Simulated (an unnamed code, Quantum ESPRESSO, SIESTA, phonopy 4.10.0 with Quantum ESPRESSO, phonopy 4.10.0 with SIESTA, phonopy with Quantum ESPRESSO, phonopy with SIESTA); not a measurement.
## AgI (Fm-3m): converging finite-displacement phonons

Which setting is enough for the force constants of AgI (Fm-3m)?

Method: DFT LDA, plane waves, GBRV ultrasoft pseudopotentials (first level), in Quantum ESPRESSO 7.5.

**1. The starting structure**

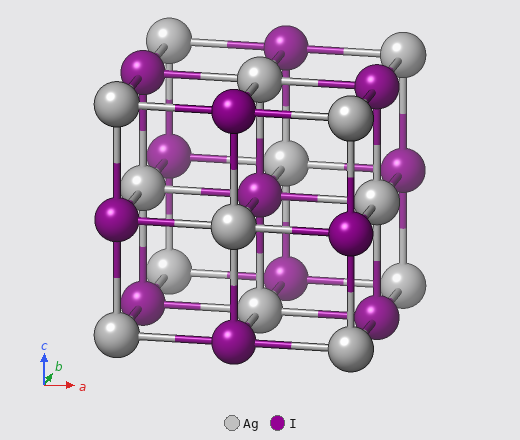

The starting structure, seen slightly off an axis (silver light grey, iodine purple). This picture shows the conventional cell, with its axes. Some periodic images of atoms are drawn too.

**2. A probe with smearing**

A cheap run with smearing and empty bands tells whether the crystal has a gap, which sets the smearing width and the k meshes later on.

This step: DFT LDA, scalar-relativistic, plane waves, PAW; PAW set soft_1 (unnamed code).

Contents of input.yaml:

```yaml
crystal:
  lattice:
    - [-3.0845, 0.0, 3.0845]
    - [0.0, 3.0845, 3.0845]
    - [-3.0845, 3.0845, 0.0]
  atoms:
    - { symbol: Ag, position: [0.0, 0.0, 0.0] }
    - { symbol: I, position: [0.5, 0.5, 0.5] }
kpoints:
  mp_grid: { grid: [6, 6, 6] }
hamiltonian:
  xc: lda
  pseudopotentials: { kind: paw, paw: { folder: soft_1 }, xc_functional: pbe }
scf:
  occupations: { method: gaussian, width: 0.1 }
output:
  forces: true
  stress: true
  eigenvalues: true
```

Started as:

```sh
$ dft run input.yaml --threads 2 --pin off --max-ram 5120MiB --backend cpu --events-out ev --progress --plain --runs-dir out
```

Numbers of over 12 decimals in the logs are rounded to 6 here.

Output:

```text
Engine: dft, aarch64-unknown-linux-gnu
Pseudopotentials: kind: paw
Pseudopotential: Ag, paw, valence charge 19, recommended cutoff 420 eV (normal), soft_1/Ag.paw
Pseudopotential: I, paw, valence charge 17, recommended cutoff 420 eV (normal), soft_1/I.paw
Functional definition: SPW92
  exchange = slater_x
  correlation = pw_c
Crystal: 2 atoms, lattice volume = 58.693 Å³
Basis set: ecut = 420 eV, 1139 PW (Γ)
Bands: 22, of which v1, the nominal top of the filled ones, is band 18 counted from 1 (17 counted from 0)
Symmetry: 48 space group operations
Space group: Fm-3m (ITA 225), of the structure as read, at distance tolerance 3.9e-5 Å
k-points: 16 of 216
Non-local potential: Ag, projectors of the file, l = 0: 3, l = 1: 2, l = 2: 2, l = 3: 1
Non-local potential: I, projectors of the file, l = 0: 2, l = 1: 2, l = 2: 2, l = 3: 1
[...]
E_ewald      = -4299.735297
  E_core_change = 1.505998  (= ΣΔE_core)
  E_smearing   = -0.000003  (= −TS)
  E_closure    = 0.000000  (closes the sum)
  Σ components = -14814.223033   (vs F -14814.223033, Δ=0.00e0)
--- Forces (eV/Å), atoms counted from 1 ---
  atom   1  Ag     0.00000000     0.00000000    -0.00000000
  atom   2  I     -0.00000000    -0.00000000     0.00000000
  max |Σ_I F_I| component: 2.50e-29 eV/Å
--- Stress (GPa, compression-positive) ---
       -5.179680       0.000000      -0.000000
       -0.000000      -5.179680      -0.000000
        0.000000      -0.000000      -5.179680
  P = ⅓ Tr σ = -5.1797 GPa (-51.797 kbar)
--- Band table (eV; the first three rows and the last of 16) ---
  k-point 0: bands = [... 14 lower, 5.4177, 7.2444, 7.2444, 7.2444, 9.2335, 16.7114, 16.7114, 16.7114]
  k-point 1: bands = [... 14 lower, 5.4631, 6.2477, 7.6175, 7.6175, 10.5737, 15.1113, 15.8660, 15.8660]
  k-point 2: bands = [... 14 lower, 5.5653, 5.9275, 8.2317, 8.2317, 11.7426, 14.1480, 14.4043, 14.4043]
  k-point 15: bands = [... 14 lower, 5.7586, 5.8721, 6.1324, 6.5560, 10.6279, 14.7075, 15.3702, 16.3393]
[key lines of the parts left out:]
SCF converged after 7 iterations
Free energy (F): -14814.223033 eV
Fermi energy:    8.789585 eV
```

The job ended after 0.61 s (2 threads of Arm Neoverse V2, shared host; peak memory 0.29 GiB).

Numbers from this step:

| Item | Value |
| --- | --- |
| pressure | -5.180 GPa |
| volume per atom | 29.35 Å³ |
| gap on the k-mesh | 0.5184 eV |

A gap of 0.52 eV opens on this mesh, so the crystal is taken as an insulator; the start stands at -5.2 GPa.

**3. Relaxing the cell, Quantum ESPRESSO LDA**

A level has its own equilibrium cell, which is sought here; levels that aren't relaxed below take the first one's cell. Plane waves with GBRV ultrasoft potentials: the basis doesn't move with the atoms and converges with the cutoff.

This step: DFT LDA, plane waves, GBRV ultrasoft pseudopotentials (Quantum ESPRESSO 7.5).

Contents of relax.py:

```python
import os
import numpy as np
from ase.io import read, write
from ase.calculators.espresso import Espresso, EspressoProfile
from ase.constraints import FixSymmetry
from ase.optimize import BFGS
from ase.filters import FrechetCellFilter

def calculator(label):
    return Espresso(profile=EspressoProfile(command='mpirun -n 2 pw.x -nk 2', pseudo_dir=os.path.abspath('pseudo')), directory=label,
                    pseudopotentials={'Ag': 'Ag.upf', 'I': 'I.upf'}, kpts=(8, 8, 8),
                    input_data=dict(ecutwfc=54.0, ecutrho=324.0, occupations='smearing', smearing='gaussian', degauss=0.002, conv_thr=1e-10,
                                    mixing_beta=0.7, electron_maxstep=200, tprnfor=True, tstress=True))

atoms = read('POSCAR')
atoms.set_constraint(FixSymmetry(atoms, symprec=1e-3))
atoms.calc = calculator('relax')
opt = BFGS(FrechetCellFilter(atoms), trajectory='relax.traj')
if not opt.run(fmax=0.002, steps=80):
    raise RuntimeError('relaxation not converged')
print('cell', atoms.cell.cellpar().round(4), 'volume per atom', round(atoms.get_volume() / len(atoms), 4))
```

Contents of POSCAR:

```
Ag I 
 1.0000000000000000
    -3.0844999999999998    0.0000000000000000    3.0844999999999998
     0.0000000000000000    3.0844999999999998    3.0844999999999998
    -3.0844999999999998    3.0844999999999998    0.0000000000000000
 Ag  I  
   1   1
Direct
 -0.0000000000000000  0.0000000000000000 -0.0000000000000000
  0.5000000000000000  0.5000000000000000  0.5000000000000000
```

Started as:

```sh
$ python relax.py
```

Output:

```text
[clock times left out]
Step          Energy          fmax
BFGS:    0    -4903.637394        0.973804
BFGS:    1    -4903.674859        0.853182
BFGS:    2    -4903.764236        0.315461
BFGS:    3    -4903.775371        0.057691
BFGS:    4    -4903.775570        0.002520
BFGS:    5    -4903.775572        0.000047
cell [ 4.1701  4.1701  4.1701 60.     60.     60.    ] volume per atom 25.6388
```

Hardware: 2 MPI ranks.

Step by step:

| step | energy less that of the first step (eV) | volume (Å³) |
| --- | --- | --- |
| 1 | 0.0000 | 58.69 |
| 2 | -0.0375 | 57.48 |
| 3 | -0.1268 | 49.59 |
| 4 | -0.1380 | 51.61 |
| 5 | -0.1382 | 51.29 |
| 6 | -0.1382 | 51.28 |

| conventional cell, symmetrised | before | after | change |
| --- | --- | --- | --- |
| a (Å) | 6.169 | 5.897 | -4.4 % |
| b (Å) | 6.169 | 5.897 | -4.4 % |
| c (Å) | 6.169 | 5.897 | -4.4 % |
| volume (Å³/atom) | 29.35 | 25.64 | -12.6 % |

The relaxed structure:

```
Ag I
1.0
    -2.94871    0.00000    2.94871
     0.00000    2.94871    2.94871
    -2.94871    2.94871    0.00000
Ag I
1 1
Direct
  0.00000 0.00000 0.00000
  0.50000 0.50000 0.50000
```

Numbers from this step:

* volume per atom: 25.64 Å³

The cutoff is raised for this step, since the stress converges more slowly than the forces and a low one would shrink the cell.

**4. Displaced cells, Quantum ESPRESSO LDA (own cell)**

At the zone centre all cells move alike, so single atoms of the unit cell are moved, by 0.02 Å along the few directions that symmetry leaves unlike. A plane-wave run of another program serves as the yardstick of the series.

Contents of forces.py:

```python
import os
import numpy as np
from ase.io import read, write
from ase.calculators.espresso import Espresso, EspressoProfile
from glob import glob

def calculator(label):
    return Espresso(profile=EspressoProfile(command='mpirun -n 2 pw.x -nk 2', pseudo_dir=os.path.abspath('pseudo')), directory=label,
                    pseudopotentials={'Ag': 'Ag.upf', 'I': 'I.upf'}, kpts=(8, 8, 8),
                    input_data=dict(ecutwfc=40.0, ecutrho=240.0, occupations='smearing', smearing='gaussian', degauss=0.002, conv_thr=1e-10,
                                    mixing_beta=0.7, electron_maxstep=200, tprnfor=True, tstress=False))

forces = []
for name in sorted(glob('POSCAR-*')):
    atoms = read(name, format='vasp')
    atoms.calc = calculator(name.replace('POSCAR', 'disp'))
    forces.append(atoms.get_forces())
    print(name, 'energy', round(atoms.get_potential_energy(), 6), 'eV  largest force', round(float(abs(forces[-1]).max()), 5), 'eV/A', flush=True)
np.save('forces.npy', np.array(forces))
```

Contents of POSCAR:

```
Ag I 
 1.0000000000000000
    -2.9487118999999993    0.0000000000000000    2.9487118999999993
     0.0000000000000000    2.9487118999999988    2.9487118999999993
    -2.9487118999999993    2.9487118999999993    0.0000000000000000
 Ag  I  
   1   1
Direct
 -0.0000000000000000  0.0000000000000000  0.0000000000000000
  0.4999999999999999  0.5000000000000001  0.5000000000000001
```

Contents of displace.py:

```python
import phonopy
from phonopy.interface.calculator import read_crystal_structure, write_supercells_with_displacements

cell, info = read_crystal_structure('POSCAR', interface_mode='vasp')
ph = phonopy.Phonopy(cell, supercell_matrix=[1, 1, 1], primitive_matrix='P')
ph.generate_displacements(distance=0.02)
write_supercells_with_displacements('vasp', ph.supercell, ph.supercells_with_displacements)
ph.save('phonopy_disp.yaml')
print(len(ph.supercells_with_displacements), 'displaced supercells of', len(ph.supercell), 'atoms')
```

Started as:

```sh
$ python displace.py
$ python forces.py
```

Output:

```text
POSCAR-001 energy -4903.733466 eV  largest force 0.01727 eV/A
POSCAR-002 energy -4903.733515 eV  largest force 0.01731 eV/A
```

Hardware: 2 MPI ranks.

The largest force component is 0.017 eV/Å. The forces are taken at 40 Ry, well under the cutoff of the relaxation, so they carry a larger basis error.

**5. Force constants by phonopy, Quantum ESPRESSO LDA (own cell)**

Forces over shifts give the constants, symmetry fills in the rest, and the drift of the forces is removed so that the acoustic modes vanish at Γ.

Contents of phonons.py:

```python
import numpy as np
import phonopy

ph = phonopy.load('phonopy_disp.yaml', produce_fc=False, is_nac=False)
f = np.load('forces.npy')
ph.forces = f - f.mean(axis=1, keepdims=True)
ph.produce_force_constants()
ph.symmetrize_force_constants()
ph.run_qpoints([[0, 0, 0]])
print('THz', np.round(ph.qpoints.frequencies[0], 3))
ph.set_irreps([0, 0, 0], degeneracy_tolerance=0.05)
ph.show_irreps()
```

Started as:

```sh
$ python phonons.py
```

Output:

```text
THz [-0.     0.     0.     2.264  2.264  2.264]

-------------------------------
  Irreducible representations
-------------------------------
q-point: [0. 0. 0.]
Point group: m-3m
Point group at q-point: m-3m

Original rotation matrices:

     1         2         3         4         5         6
 --------  --------  --------  --------  --------  --------
  1  0  0  -1  0  0   1  1  1  -1 -1 -1   0  1  0   0 -1  0
  0  1  0   0 -1  0   0  0 -1   0  0  1   1  0  0  -1  0  0
  0  0  1   0  0 -1  -1  0  0   1  0  0  -1 -1 -1   1  1  1

     7         8         9        10        11        12
 --------  --------  --------  --------  --------  --------
  0  0 -1   0  0  1   0  0  1   0  0 -1  -1  0  0   1  0  0
  1  1  1  -1 -1 -1  -1 -1 -1   1  1  1   0 -1  0   0  1  0
  0 -1  0   0  1  0   1  0  0  -1  0  0   1  1  1  -1 -1 -1

    13        14        15        16        17        18
 --------  --------  --------  --------  --------  --------
 -1 -1 -1   1  1  1   0 -1  0   0  1  0   0  0  1   0  0 -1
  0  0  1   0  0 -1  -1  0  0   1  0  0   0  1  0   0 -1  0
  0  1  0   0 -1  0   0  0 -1   0  0  1  -1 -1 -1   1  1  1

    19        20        21        22        23        24
 --------  --------  --------  --------  --------  --------
 -1  0  0   1  0  0  -1 -1 -1   1  1  1   0 -1  0   0  1  0
  0  0 -1   0  0  1   1  0  0  -1  0  0   1  1  1  -1 -1 -1
  0 -1  0   0  1  0   0  0  1   0  0 -1  -1  0  0   1  0  0

    25        26        27        28        29        30
 --------  --------  --------  --------  --------  --------
  1  0  0  -1  0  0   1  1  1  -1 -1 -1   0  1  0   0 -1  0
 -1 -1 -1   1  1  1   0 -1  0   0  1  0   0  0  1   0  0 -1
  0  1  0   0 -1  0   0  0 -1   0  0  1   1  0  0  -1  0  0

    31        32        33        34        35        36
 --------  --------  --------  --------  --------  --------
  0  0 -1   0  0  1  -1 -1 -1   1  1  1   0 -1  0   0  1  0
[...]
37        38        39        40        41        42
 --------  --------  --------  --------  --------  --------
[...]
43        44        45        46        47        48
 --------  --------  --------  --------  --------  --------
[...]
Transformation matrix:

-0.500  0.000 -0.500
 0.000  0.500  0.500
 0.500  0.500  0.000

Rotation matrices after transformation matrix:

     E         i        C4        S4       C4^2       sgh
 --------  --------  --------  --------  --------  --------
[...]
C4        S4       C4^2       sgh       C2        sgd
 --------  --------  --------  --------  --------  --------
[...]
C4^2       sgh       C2        sgd       C3        S6
 --------  --------  --------  --------  --------  --------
[...]
C2        sgd       C3        S6        C4        S4
 --------  --------  --------  --------  --------  --------
[...]
C3        S6        C2        sgd       C3        S6
 --------  --------  --------  --------  --------  --------
[...]
C4        S4        C3        S6        C4        S4
 --------  --------  --------  --------  --------  --------
[...]
0  1  0   0 -1  0   0  0  1   0  0 -1   0  0  1   0  0 -1
  1  0  0  -1  0  0   1  0  0  -1  0  0   0 -1  0   0  1  0

    C3        S6        C2        sgd       C3        S6
 --------  --------  --------  --------  --------  --------
  0 -1  0   0  1  0  -1  0  0   1  0  0   0 -1  0   0  1  0
  0  0  1   0  0 -1   0  0  1   0  0 -1   0  0 -1   0  0  1
 -1  0  0   1  0  0   0  1  0   0 -1  0   1  0  0  -1  0  0

    C2        sgd       C3        S6        C4        S4
 --------  --------  --------  --------  --------  --------
 -1  0  0   1  0  0   0  1  0   0 -1  0   1  0  0  -1  0  0
  0  0 -1   0  0  1   0  0 -1   0  0  1   0  0 -1   0  0  1
  0 -1  0   0  1  0  -1  0  0   1  0  0   0  1  0   0 -1  0

Character table:

  1 (  -0.000): T1u
    ( 3,   0.0) ( 3, 180.0) ( 1,   0.0) ( 1, 180.0) ( 1, 180.0) ( 1,   0.0)
    ( 1,   0.0) ( 1, 180.0) ( 1, 180.0) ( 1,   0.0) ( 1, 180.0) ( 1,   0.0)
    ( 1, 180.0) ( 1,   0.0) ( 1, 180.0) ( 1,   0.0) ( 0,   0.0) ( 0,   0.0)
    ( 1, 180.0) ( 1,   0.0) ( 0,   0.0) ( 0,   0.0) ( 1,   0.0) ( 1, 180.0)
    ( 0,   0.0) ( 0,   0.0) ( 1, 180.0) ( 1,   0.0) ( 0,   0.0) ( 0,   0.0)
    ( 1,   0.0) ( 1, 180.0) ( 0,   0.0) ( 0,   0.0) ( 1,   0.0) ( 1, 180.0)
    ( 0,   0.0) ( 0,   0.0) ( 1, 180.0) ( 1,   0.0) ( 0,   0.0) ( 0,   0.0)
    ( 1, 180.0) ( 1,   0.0) ( 0,   0.0) ( 0,   0.0) ( 1,   0.0) ( 1, 180.0)

  4 (   2.264): T1u
    ( 3,   0.0) ( 3, 180.0) ( 1,   0.0) ( 1, 180.0) ( 1, 180.0) ( 1,   0.0)
    ( 1,   0.0) ( 1, 180.0) ( 1, 180.0) ( 1,   0.0) ( 1, 180.0) ( 1,   0.0)
    ( 1, 180.0) ( 1,   0.0) ( 1, 180.0) ( 1,   0.0) ( 0,   0.0) ( 0,   0.0)
    ( 1, 180.0) ( 1,   0.0) ( 0,   0.0) ( 0,   0.0) ( 1,   0.0) ( 1, 180.0)
    ( 0,   0.0) ( 0,   0.0) ( 1, 180.0) ( 1,   0.0) ( 0,   0.0) ( 0,   0.0)
    ( 1,   0.0) ( 1, 180.0) ( 0,   0.0) ( 0,   0.0) ( 1,   0.0) ( 1, 180.0)
    ( 0,   0.0) ( 0,   0.0) ( 1, 180.0) ( 1,   0.0) ( 0,   0.0) ( 0,   0.0)
    ( 1, 180.0) ( 1,   0.0) ( 0,   0.0) ( 0,   0.0) ( 1,   0.0) ( 1, 180.0)
```

Worked out from the results:

```
highest optical zone-centre mode (no LO-TO term) : 75.51 cm⁻¹
lowest optical zone-centre mode                  : 75.51 cm⁻¹
```

No LO-TO term; unit eigenvectors of the mass-weighted matrix. The modes at Γ (shares of kinetic energy by element, %):

| mode | frequency (cm⁻¹) | symmetry | Ag % | I % |
| --- | --- | --- | --- | --- |
| 1 | 0.0 | T1u | 46 | 54 |
| 2 | 0.0 | T1u | 46 | 54 |
| 3 | 0.0 | T1u | 46 | 54 |
| 4 | 75.5 | T1u | 54 | 46 |
| 5 | 75.5 | T1u | 54 | 46 |
| 6 | 75.5 | T1u | 54 | 46 |

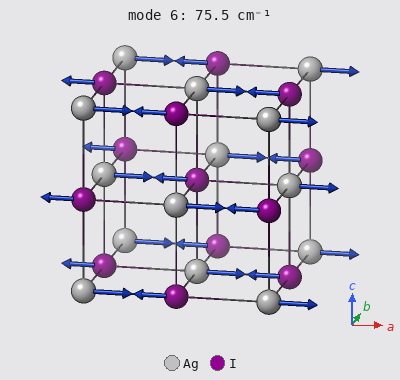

Displacement patterns of mode 6 at Γ; arrows are exaggerated. Some periodic images of atoms are drawn too.

The lowest optical mode at Γ lies at 76 cm⁻¹.

**6. Forces on displaced atoms, basis TZP**

Each added shell lets the density follow the moving atom better, at a higher cost. Strictly confined atomic orbitals (TZP) keep the basis small; forces then carry an error of the basis and a ripple from the real-space grid.

This step: DFT LDA, numerical atomic orbitals (TZP), PseudoDojo norm-conserving pseudopotentials converted to PSML (SIESTA 5.4.2).

Contents of forces.py:

```python
import os
import numpy as np
from ase.io import read, write
from ase.units import Rydberg
from ase.calculators.siesta import Siesta
from ase.calculators.siesta.parameters import Species
from glob import glob

def calculator(label):
    return Siesta(label='siesta', directory=label, command='mpirun -n 2 siesta < PREFIX.fdf > PREFIX.out', xc='PW92', basis_set='TZP',
                  energy_shift=0.005 * Rydberg, mesh_cutoff=800 * Rydberg, spin='non-polarized', pseudo_path=os.path.abspath('pseudo'), symlink_pseudos=True,
                  species=[Species(symbol=e, basis_set='TZP', pseudopotential=e + '.psml') for e in ['Ag', 'I']],
                  fdf_arguments={'kgrid.MonkhorstPack': ['10 0 0 0.0', '0 10 0 0.0', '0 0 10 0.0'], 'SCF.DM.Tolerance': 1e-6, 'MaxSCFIterations': 200, 'SCF.MustConverge': True,
                                 'ElectronicTemperature': '0.01 eV', 'SCF.Mixer.Weight': 0.2, 'SCF.Mixer.History': 8, 'Diag.ParallelOverK': True,
                                 'Grid.CellSampling': ['0.5 0.5 0.0', '0.5 0.0 0.5', '0.0 0.5 0.5']})

forces = []
for name in sorted(glob('POSCAR-*')):
    atoms = read(name, format='vasp')
    atoms.calc = calculator(name.replace('POSCAR', 'disp'))
    forces.append(atoms.get_forces())
    print(name, 'energy', round(atoms.get_potential_energy(), 6), 'eV  largest force', round(float(abs(forces[-1]).max()), 5), 'eV/A', flush=True)
np.save('forces.npy', np.array(forces))
```

POSCAR is that of step 4.

displace.py is that of step 4.

Started as:

```sh
$ python displace.py
$ python forces.py
```

Output:

```text
POSCAR-001 energy -4570.904008 eV  largest force 0.0236 eV/A
POSCAR-002 energy -4570.904003 eV  largest force 0.02357 eV/A
```

The largest force component is 0.024 eV/Å.

**7. Force constants by phonopy, basis TZP**

phonons.py is that of step 5.

Started as:

```sh
$ python phonons.py
```

Output:

```text
THz [-0.    0.    0.    2.64  2.64  2.64]

-------------------------------
  Irreducible representations
-------------------------------
q-point: [0. 0. 0.]
Point group: m-3m
Point group at q-point: m-3m

Original rotation matrices:

     1         2         3         4         5         6
 --------  --------  --------  --------  --------  --------
  1  0  0  -1  0  0   1  1  1  -1 -1 -1   0  1  0   0 -1  0
  0  1  0   0 -1  0   0  0 -1   0  0  1   1  0  0  -1  0  0
  0  0  1   0  0 -1  -1  0  0   1  0  0  -1 -1 -1   1  1  1

     7         8         9        10        11        12
 --------  --------  --------  --------  --------  --------
[...]
13        14        15        16        17        18
 --------  --------  --------  --------  --------  --------
[...]
37        38        39        40        41        42
[...]
43        44        45        46        47        48
[...]
Transformation matrix:

-0.500  0.000 -0.500
 0.000  0.500  0.500
 0.500  0.500  0.000

Rotation matrices after transformation matrix:

[...]
C4        S4       C4^2       sgh       C2        sgd
[...]
C4^2       sgh       C2        sgd       C3        S6
[...]
C2        sgd       C3        S6        C4        S4
[...]
C3        S6        C2        sgd       C3        S6
[...]
C4        S4        C3        S6        C4        S4
[...]
C3        S6        C2        sgd       C3        S6
 --------  --------  --------  --------  --------  --------
[...]
C2        sgd       C3        S6        C4        S4
 --------  --------  --------  --------  --------  --------
[...]
0  0 -1   0  0  1   0  0 -1   0  0  1   0  0 -1   0  0  1
  0 -1  0   0  1  0  -1  0  0   1  0  0   0  1  0   0 -1  0

Character table:

  1 (  -0.000): T1u
    ( 3,   0.0) ( 3, 180.0) ( 1,   0.0) ( 1, 180.0) ( 1, 180.0) ( 1,   0.0)
    ( 1,   0.0) ( 1, 180.0) ( 1, 180.0) ( 1,   0.0) ( 1, 180.0) ( 1,   0.0)
    ( 1, 180.0) ( 1,   0.0) ( 1, 180.0) ( 1,   0.0) ( 0,   0.0) ( 0,   0.0)
[...]
4 (   2.640): T1u
[...]
( 0,   0.0) ( 0,   0.0) ( 1, 180.0) ( 1,   0.0) ( 0,   0.0) ( 0,   0.0)
    ( 1, 180.0) ( 1,   0.0) ( 0,   0.0) ( 0,   0.0) ( 1,   0.0) ( 1, 180.0)
```

The highest optical mode goes from 76 cm⁻¹ in the first run to 88 cm⁻¹ in the same cell.

**8. The two compared: Quantum ESPRESSO LDA GBRV ultrasoft 40 (own cell) and SIESTA LDA TZP**

Both runs label their modes, so like is set beside like.

Numbers from this step:

```yaml
root_mean_square_difference: 12.56 cm⁻¹
largest_difference: 12.56 cm⁻¹
```

Optical modes, paired by symmetry label. Frequencies side by side, by row:

| q (reciprocal lattice) | mode | Quantum ESPRESSO LDA GBRV ultrasoft 40 (own cell) (cm⁻¹) | SIESTA LDA TZP (cm⁻¹) |
| --- | --- | --- | --- |
| 0 0 0 | 4 | 75.51 | 88.07 |
| 0 0 0 | 5 | 75.51 | 88.07 |
| 0 0 0 | 6 | 75.51 | 88.07 |

The largest difference on the solved modes is 12.6 cm⁻¹, 17 % of the first level's highest frequency, on a mode that goes from 76 to 88 cm⁻¹.

(Continued in part 2 of 3.)

[Host names and launcher messages were left out of these logs when they were recorded.]

[Logs are printed without paths, hosts, clocks, repeated set-up lines and the standing remarks that a program may print on its own settings, such as how far it seeks lower states.]

[Hosts, paths, dates, database ids (printed as entryN), source tags and the programs' standing remarks are cut or masked in the printed files.]
